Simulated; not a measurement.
# Quasiparticle gap of LiBH4 (Ama2), part 2 of 2

Aim: the quasiparticle gap of LiBH4 (Ama2), starting from PBE.

PBE, then G0W0 on it, plane waves, PAW. Known limits of the many-body steps: finite bands, screening cutoff and k mesh; no spin-orbit coupling in G0W0.

So far. Step 2 (The PBE band structure): Over mesh and path the gap is 5.408 eV, from k = (0.000, 0.000, 0.333) to k = (0.000, 0.500, -0.500). The least direct gap found is 6.205 eV, at k = (0.000, 0.500, -0.500).

In doubt: masses and optical values from hybrid runs of this build are listed as unsure (in some of the runs), which bears on the screening that GW takes from such a start.

### Step 3. G0W0 on the 2×4×4 mesh

G0W0 replaces the xc potential by a self-energy built once from the orbitals of the start. Levels are corrected in the window of bands that the input names, at points of the mesh.

This step: G0W0 on PBE, plane waves, PAW.

input.yaml

```yaml
crystal:
  lattice:
    - [6.395167, 0.0, 0.0]
    - [0.0, 2.815843, 2.789496]
    - [0.0, -2.815843, 2.789496]
  atoms:
    - { symbol: Li, position: [0.5, 0.005481, 0.005481] }
    - { symbol: Li, position: [0.0, 0.005481, 0.005481] }
    - { symbol: B, position: [0.75, 0.514749, 0.981264] }
    - { symbol: B, position: [0.25, 0.981264, 0.514749] }
    - { symbol: H, position: [0.594836, 0.52733, 0.163225] }
    - { symbol: H, position: [0.405164, 0.163225, 0.52733] }
    - { symbol: H, position: [0.905164, 0.52733, 0.163225] }
    - { symbol: H, position: [0.094836, 0.163225, 0.52733] }
    - { symbol: H, position: [0.75, 0.738911, 0.773245] }
    - { symbol: H, position: [0.25, 0.773245, 0.738911] }
    - { symbol: H, position: [0.75, 0.256414, 0.810946] }
    - { symbol: H, position: [0.25, 0.810946, 0.256414] }
kpoints:
  mp_grid: { grid: [2, 4, 4] }
hamiltonian:
  xc: pbe
scf:
  occupations: { method: fixed }
gw:
  n_empty_bands: 419
  ecut_chi: 150.0
  qp_bands: [v4, c4]
  qp_kpoints: band_edges
  screening: { model: contour_deformation }
```

Launch:

```bash
> dft run input.yaml --threads 3 --pin off --max-ram 64512MiB --backend cuda --events-out ev --progress --plain --runs-dir out --devices 1 --max-vram 24GiB  # rebuilt from the run's record
```

Numbers of over 12 decimals in the logs are rounded to 6 here.

Output:

```text
GPUs: using 1 of 1 available (devices: 1).
[...]
GPU FFT provider: cuFFT
GPU libraries: cuBLAS 13.8.2, cuFFT 12.4.0, cuSOLVER 12.3.4
Crystal: 12 atoms, lattice volume = 100.465 Å³
Basis set: ecut = 420 eV, 1981 PW (Γ)
Bands: 22, of which v1, the nominal top of the filled ones, is band 10 counted from 1 (9 counted from 0)
Symmetry: 4 space group operations
[...]
k-points: 14 of 32 (time reversal used)
[...]
GPU buffer pool allocated for 32805 grid points (all kernels)
[...]
SCF iter   1: F=—  HF=-851.973997 eV  |F-HF|=—  |Δ(HF+E_count)|=         —  Δρ=1.08e-3  dr2=7.92e-4  ethr=1.77e-3  ⟨swp⟩=4.6  Hψ=1343  notcnv=0  defer=129
[...]
SCF iter   6: F=-851.974743 eV  HF=-851.974743 eV  |F-HF|=1.07e-9  |Δ(HF+E_count)|=   4.92e-8  Δρ=7.25e-7  dr2=3.76e-10  ethr=6.06e-11  ⟨swp⟩=6.4  Hψ=1622  notcnv=0
SCF 1 converged in 6 iterations: F = -851.974743 eV  dr2 = 3.76e-10
[...]
NSCF: frozen V_eff on 14 k-points, pencils in batches of 32, up to order 88
the band table was solved once the SCF had ended and its energy, with any forces and stress, was formed, with the checks that follow a solve (1397 applications of the Hamiltonian). They found nothing against the state; the energy, forces and stress were not computed again (output.eigenvalues in the input reference)
[...]
NSCF: frozen V_eff on 14 k-points
G₀W₀ screening: q 1/14
[... further progress lines ...]
[...]
SCF converged after 6 iterations
Free energy (F): -851.974743 eV
[...]
Internal energy: -851.974743 eV  (E = F + TS)
E sigma→0 (E₀):  -851.974743 eV
Fermi energy:    -2.101070 eV
[...]
--- Band table (eV; the first three rows and the last of 14) ---
  k-point 0: bands = [... 6 lower, -2.9118, -2.3305, -2.2564, -2.1805, 4.2108, 5.2121, 6.4673, 6.6497, ... 8 higher]
  k-point 1: bands = [... 6 lower, -3.1987, -2.5932, -2.5786, -2.1011, 4.8290, 5.9316, 6.3737, 7.0679, ... 8 higher]
  k-point 2: bands = [... 6 lower, -3.6539, -3.0313, -2.3852, -2.1128, 5.6223, 6.2153, 6.3263, 6.4707, ... 8 higher]
  k-point 13: bands = [... 6 lower, -3.5633, -3.5633, -3.0311, -3.0311, 4.1153, 4.1153, 6.6772, 6.6772, ... 8 higher]
--- G₀W₀: contour deformation, 6 samples at zero and on the imaginary axis and 1 off it, 32 q-points, 419 empty bands' worth ---
  eigenvalues of the whole cell's RPA ε∞ on this k-mesh (on a slab, of 1 + 4πα/V) = 2.4052, 2.4097, 2.4115; static W/v taken at q = 0 is 0.415127
  bands read: the sum over 429 bands ends inside a degenerate multiplet in 4 slots, whose members it reads at an even weight; the widest, k=7: bands 429 to 430 (counted from 1) at 1/2 each
  gw.qp_kpoints: band_edges: 11 of 14 stored k-points solved, in 1 pass; an edge of the gap read off the rows below is read off those points alone
    valence top: of the k-points left out ik 4 came nearest to being solved in a further pass, in band 10 (counted from 1, as in the quasiparticle table): it holds the edge there only if its correction is more favourable than any solved in that band by at least 0.505 eV; those differ by 0.103 eV
    conduction bottom: of the k-points left out ik 4 came nearest to being solved in a further pass, in band 11 (counted from 1, as in the quasiparticle table): it holds the edge there only if its correction is more favourable than any solved in that band by at least 0.795 eV; those differ by 0.218 eV
    ik  band        ε_KS         Σx   Σc(E_QP)       V_xc       Z   E_QP_lin       E_QP  E_QP is
     0     7     -2.9118   -16.9894     2.3640   -12.5489  0.7964    -5.0408    -4.9884  root
     0     8     -2.3305   -17.1758     2.1353   -13.0101  0.8017    -4.4059    -4.3609  root
     0     9     -2.2564   -17.1484     2.1041   -13.0458  0.8025    -4.2975    -4.2550  root
     0    10     -2.1805   -17.0884     2.0839   -13.0147  0.8028    -4.2124    -4.1704  root
     0    11      4.2108    -3.8435    -3.3069    -7.9814  0.8478     5.0470     5.0418  root
     0    12      5.2121    -4.8624    -3.5903    -9.3235  0.8371     6.0894     6.0829  root
     0    13      6.4673    -3.8837    -3.5718    -8.4711  0.8432     7.4917     7.4828  root
     0    14      6.6497    -3.5191    -3.6738    -8.3622  0.8424     7.8312     7.8190  root
     1     7     -3.1987   -16.9678     2.4170   -12.4621  0.7948    -5.3418    -5.2874  root
     1     8     -2.5932   -16.9682     2.1876   -12.7251  0.8009    -4.6964    -4.6486  root
     1     9     -2.5786   -16.9205     2.1941   -12.6970  0.8004    -4.6545    -4.6080  root
     1    10     -2.1011   -17.2190     2.0802   -13.1594  0.8025    -4.1217    -4.0804  root
     1    11      4.8290    -3.8625    -3.3545    -8.0397  0.8460     5.6572     5.6517  root
     1    12      5.9316    -4.6401    -3.6618    -9.2218  0.8343     6.8592     6.8515  root
     1    13      6.3737    -3.7566    -3.5808    -8.3840  0.8421     7.4299     7.4203  root
     1    14      7.0679    -4.0967    -3.6914    -8.8186  0.8345     8.1091     8.0984  root
     2     7     -3.6539   -16.4620     2.4971   -11.7989  0.7943    -5.8827    -5.8199  root
     2     8     -3.0313   -16.6737     2.2719   -12.3047  0.7992    -5.1815    -5.1285  root
     2     9     -2.3852   -17.1689     2.1901   -12.9572  0.8003    -4.4520    -4.4067  root
     2    10     -2.1128   -17.1744     2.0723   -13.1291  0.8025    -4.1270    -4.0859  root
     2    11      5.6223    -3.7155    -3.4145    -7.9719  0.8442     6.4704     6.4643  root
     2    12      6.2153    -4.2778    -3.5372    -8.7977  0.8391     7.2064     7.1980  root
     2    13      6.3263    -3.8579    -3.5828    -8.4075  0.8367     7.3021     7.2931  root
     2    14      6.4707    -4.2801    -3.7383    -9.1005  0.8343     7.5640     7.5528  root
     3     7     -3.7077   -16.8234     2.5532   -12.1318  0.7917    -5.9079    -5.8461  root
     3     8     -3.0512   -16.8374     2.3276   -12.4408  0.7972    -5.1724    -5.1202  root
     3     9     -2.7812   -16.8435     2.2342   -12.5353  0.7999    -4.9053    -4.8552  root
     3    10     -2.4386   -16.8853     2.1369   -12.7476  0.8011    -4.4836    -4.4394  root
     3    11      5.0063    -3.8010    -3.3740    -7.9916  0.8439     5.8285     5.8229  root
     3    12      5.2012    -3.7646    -3.3394    -7.8942  0.8439     5.9967     5.9915  root
     3    13      6.0591    -3.7765    -3.4635    -8.1926  0.8445     7.0194     7.0118  root
     3    14      7.4104    -3.4291    -3.8148    -8.3817  0.8361     8.5613     8.5482  root
     6     7     -3.9333   -16.4195     2.6341   -11.6098  0.7898    -6.1772    -6.1089  root
     6     8     -3.2561   -16.7164     2.3943   -12.1893  0.7966    -5.4460    -5.3890  root
     6     9     -3.1821   -16.6216     2.3350   -12.1737  0.7977    -5.3505    -5.2950  root
     6    10     -2.8902   -16.9008     2.3408   -12.4846  0.7971    -5.0178    -4.9656  root
     6    11      3.3149    -3.3409    -3.0936    -7.1362  0.8537     4.0201     4.0166  root
     6    12      3.5720    -3.3491    -3.1629    -7.2611  0.8522     4.3252     4.3211  root
     6    13      4.9115    -3.4763    -3.2661    -7.5907  0.8508     5.7651     5.7597  root
     6    14      6.9381    -3.9267    -3.6209    -8.5825  0.8439     7.9829     7.9730  root
[...]
11    11      4.8644    -3.5623    -3.3094    -7.6936  0.8464     5.6918     5.6863  root
    11    12      5.0040    -3.5105    -3.3120    -7.6130  0.8456     5.7996     5.7944  root
    11    13      5.4096    -3.8342    -3.4709    -8.2491  0.8444     6.3609     6.3536  root
    11    14      6.3693    -3.4981    -3.5727    -8.0429  0.8436     7.3499     7.3414  root
    13     7     -3.5633   -16.5920     2.5292   -11.9179  0.7927    -5.7701    -5.7082  root
    13     8     -3.5633   -16.5920     2.5292   -11.9179  0.7927    -5.7701    -5.7082  root
    13     9     -3.0311   -16.5430     2.2551   -12.2114  0.7995    -5.1593    -5.1076  root
    13    10     -3.0311   -16.5430     2.2551   -12.2114  0.7995    -5.1593    -5.1076  root
    13    11      4.1153    -3.7332    -3.1770    -7.6560  0.8485     4.8653     4.8611  root
    13    12      4.1153    -3.7332    -3.1770    -7.6560  0.8485     4.8653     4.8611  root
    13    13      6.6772    -3.6199    -3.5536    -8.0945  0.8407     7.6058     7.5982  root
    13    14      6.6772    -3.6199    -3.5536    -8.0945  0.8407     7.6058     7.5982  root
```

The job ended after 12 s (1 × NVIDIA H100 80GB HBM3 (shared by 3 runs) with 3 threads of AMD EPYC 7R13 (Zen 3), shared host; peak memory 1.6 GiB).

This step gave:

* bands summed: 429
* RPA ε∞ on this mesh (eigenvalues): 2.405, 2.410, 2.411
* plane waves in the screening matrix: 409
* q-points in the mesh: 32
* G0W0 gap over the corrected points: 8.097 eV
* k of the valence top: 0, 0, 0.25
* k of the conduction bottom: 0, -0.5, -0.5
* starting gap on the mesh: 5.416 eV
* Z at the valence top: 0.8025
* Z at the conduction bottom: 0.8537
* least direct G0W0 gap over the corrected points: 8.982 eV

Over 11 of 14 irreducible mesh points the G0W0 gap is 8.097 eV, from k = (0.000, 0.000, 0.250) to k = (0.000, -0.500, -0.500). The PBE gap of this run on the mesh is 5.416 eV. The two states that bound the G0W0 gap lie that far apart at the start, so the correction of the gap is 8.097 − 5.416 = +2.681 eV. The start of this run differs from the step before in mesh (4×6×6 and 2×4×4).

Labels follow the order of the start: v1 is the top filled band, c1 the lowest empty one; levels that stay degenerate share a row, the window can cut a multiplet, doubted levels are not marked in this list, bands outside the window were not corrected, and the list may be a part of the corrected levels. Levels before and after the correction, in eV, zero at the valence-band top of each column:

```
           conduction bottom  valence top
Kohn-Sham               5.42         0.00
     G0W0               8.10         0.00
```

```
                      level  occupation  energy (eV)
Kohn-Sham     (0 0 0.25) v3           2       -0.492
Kohn-Sham     (0 0 0.25) v2           2       -0.478
Kohn-Sham     (0 0 0.25) v1           2        0.000
Kohn-Sham     (0 0 0.25) c1           0        6.930
Kohn-Sham     (0 0 0.25) c2           0        8.033
Kohn-Sham     (0 0 0.25) c3           0        8.475
Kohn-Sham  (0 -0.5 -0.5) v3           2       -1.155
Kohn-Sham  (0 -0.5 -0.5) v2           2       -1.081
Kohn-Sham  (0 -0.5 -0.5) v1           2       -0.789
Kohn-Sham  (0 -0.5 -0.5) c1           0        5.416
Kohn-Sham  (0 -0.5 -0.5) c2           0        5.673
Kohn-Sham  (0 -0.5 -0.5) c3           0        7.013
     G0W0     (0 0 0.25) v3           2       -0.568
     G0W0     (0 0 0.25) v2           2       -0.528
     G0W0     (0 0 0.25) v1           2        0.000
     G0W0     (0 0 0.25) c1           0        9.732
     G0W0     (0 0 0.25) c2           0       10.932
     G0W0     (0 0 0.25) c3           0       11.501
     G0W0  (0 -0.5 -0.5) v3           2       -1.309
     G0W0  (0 -0.5 -0.5) v2           2       -1.215
     G0W0  (0 -0.5 -0.5) v1           2       -0.885
     G0W0  (0 -0.5 -0.5) c1           0        8.097
     G0W0  (0 -0.5 -0.5) c2           0        8.402
     G0W0  (0 -0.5 -0.5) c3           0        9.840
```

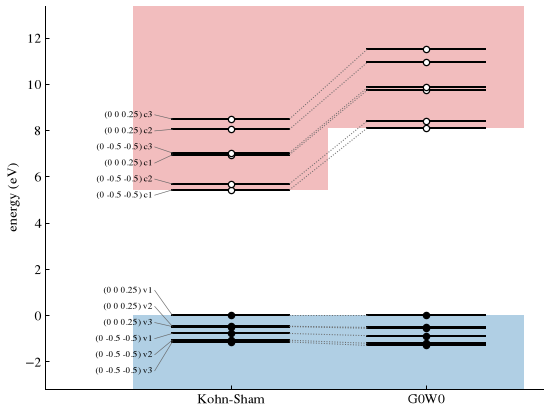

Levels before and after the correction. Shaded: valence and conduction bands. Filled marks are occupied levels, open marks empty ones.

The parts of the quasiparticle energy for the two states that bound the G0W0 gap, in eV on the run's own scale (QP = start + Σx + Σc − Vxc, with Σc at the quasiparticle energy):

```
             edge                        k  band   start       Σx      Σc      Vxc      Z      QP
      valence top    (0.000, 0.000, 0.250)    10  −2.101  −17.219   2.080  −13.159  0.802  −4.080
conduction bottom  (0.000, -0.500, -0.500)    11   3.315   −3.341  −3.094   −7.136  0.854   4.017
```

### Step 4. The runs together

Each gap is the least one over the points named; times are wall times on shared hosts, not benchmarks. A G0W0 time includes the run's own self-consistent start. Rows marked * are further runs, not shown as steps, whose inputs differ from the G0W0 step on the same start in the columns given; solver thresholds can differ too. Symmetry makes (0.000, 0.500, -0.500) and (0.000, -0.500, -0.500) one point.

```
    level   mesh       files, cutoff    bands summed, screening                            points  gap (eV)            valence top        conduction bottom  least direct gap (eV)   time
      PBE  4×6×6  soft_2 PAW, 420 eV                          -                     mesh and path     5.408  (0.000, 0.000, 0.333)   (0.000, 0.500, -0.500)                  6.205  3.2 s
G0W0@PBE*  2×4×4  soft_2 PAW, 420 eV                  78, 45 eV  11 of 14 irreducible mesh points     7.652  (0.000, 0.000, 0.250)  (0.000, -0.500, -0.500)                  8.611  9.1 s
G0W0@PBE*  2×4×4  soft_2 PAW, 420 eV                 204, 90 eV  11 of 14 irreducible mesh points     7.911  (0.000, 0.000, 0.250)  (0.000, -0.500, -0.500)                  8.824   12 s
 G0W0@PBE  2×4×4  soft_2 PAW, 420 eV                429, 150 eV  11 of 14 irreducible mesh points     8.097  (0.000, 0.000, 0.250)  (0.000, -0.500, -0.500)                  8.982   12 s
G0W0@PBE*  2×4×4  soft_2 PAW, 420 eV  429, 150 eV, plasmon pole  11 of 14 irreducible mesh points     8.045  (0.000, 0.000, 0.250)  (0.000, -0.500, -0.500)                  8.950   20 s
```

### Step 5. What came out

```yaml
pbe_gap_over_mesh_and_path: 5.408 eV, from k = (0.000, 0.000, 0.333) to k = (0.000, 0.500, -0.500)
g0w0_pbe_gap_over_11_of_14_irreducible_mesh_points: 8.097 eV, from k = (0.000, 0.000, 0.250) to k = (0.000, -0.500, -0.500)
gw_settings: 2×4×4 mesh, 419 empty bands, screening to 150 eV
known_limits: finite bands, screening cutoff and k mesh; no spin-orbit coupling in G0W0
```

**Reading.** Over 11 of 14 irreducible mesh points the G0W0 gap is 8.097 eV, from k = (0.000, 0.000, 0.250) to k = (0.000, -0.500, -0.500). The PBE gap of this run on the mesh is 5.416 eV. The two states that bound the G0W0 gap lie that far apart at the start, so the correction of the gap is 8.097 − 5.416 = +2.681 eV. The valence state moves by −4.080 − (−2.101) = −1.979 eV and the conduction state by 4.017 − 3.315 = +0.702 eV, on the run's own scale; with 78 bands the edge states move by −1.370 and +0.866 eV, so the split between the edges depends on the bands and cutoff. Over mesh and path, PBE puts the valence top at k = (0.000, 0.000, 0.333), where no G0W0 correction was computed. The G0W0 gap over the whole zone is therefore not known from this run; at its settings it can only be equal to or under the 8.097 eV found, and no correction is carried over from another point. For the start itself the gap is 5.408 eV over mesh and path and 5.416 eV on the mesh of the G0W0 run, in runs that differ in mesh (4×6×6 and 2×4×4). From 78 bands and 45 eV to 429 bands and 150 eV the gap moves by 8.097 − 7.652 = +0.445 eV (rung by rung 7.652, 7.911, 8.097 eV); bands and screening cutoff rise together, so their parts are not told apart. A line in one over the bands through the two highest rungs gives 8.097 + (8.097 − 7.911) × 204 / (429 − 204) = 8.266 eV, and through the pair below 7.911 + (7.911 − 7.652) × 78 / (204 − 78) = 8.071 eV. The two differ by 0.195 eV, not under the 0.030 eV asked, so the law does not hold well over these rungs and the limit is not known. With the plasmon pole model in place of the contour deformation model and all else as in the G0W0@PBE row with 429 bands, the gap differs by 8.045 − 8.097 = −0.052 eV. G0W0 on other starts in this series, not shown as steps and not all at these settings: 8.667 eV on HSE06 (2×4×4, soft_2 PAW, 429 bands, 150 eV) and 8.883 eV on PBE0 (2×4×4, soft_2 PAW, 429 bands, 150 eV). The G0W0 runs are scalar-relativistic. No pair of G0W0 runs that differ in the mesh alone is shown (2×4×4 is a supercell whose nearest images lie 13 Å apart), so the error from the mesh is not known here. G0W0@PBE runs of this series with other atomic data on the same mesh, not shown as steps, give 8.157 eV (hard PAW, 800 eV, 631 bands, screening to 195 eV); where bands and cutoffs differ too, the part of the files is not isolated.

[Paths, hosts, dates, memory and timing lines, banners, echoed tables and standing remarks are left out of the program output.]

[Logs are printed without paths, hosts, clocks, repeated set-up lines and the standing remarks that a program may print on its own settings, such as how far it seeks lower states.]

[Runs of the session that timed out or met a known fault of the program may be left out.]

[Cells called generated may have been cut or substituted from an entry of the Crystallography Open Database or the Materials Project.]

[Hosts, paths, dates, database ids (printed as entryN), source tags and the programs' standing remarks are cut or masked in the printed files.]

[Where an RPA ε∞ is given, it is that of the G0W0 mesh and is not shown converged in it. Names of k-points follow the symmetry that the program found, which can be lower than the space group named. Band edges on a path are those of the sampled points; other points can move an edge, and change direct to indirect where valleys lie close.]

[Hybrid gaps are those of their k-mesh and are not shown converged in it.]
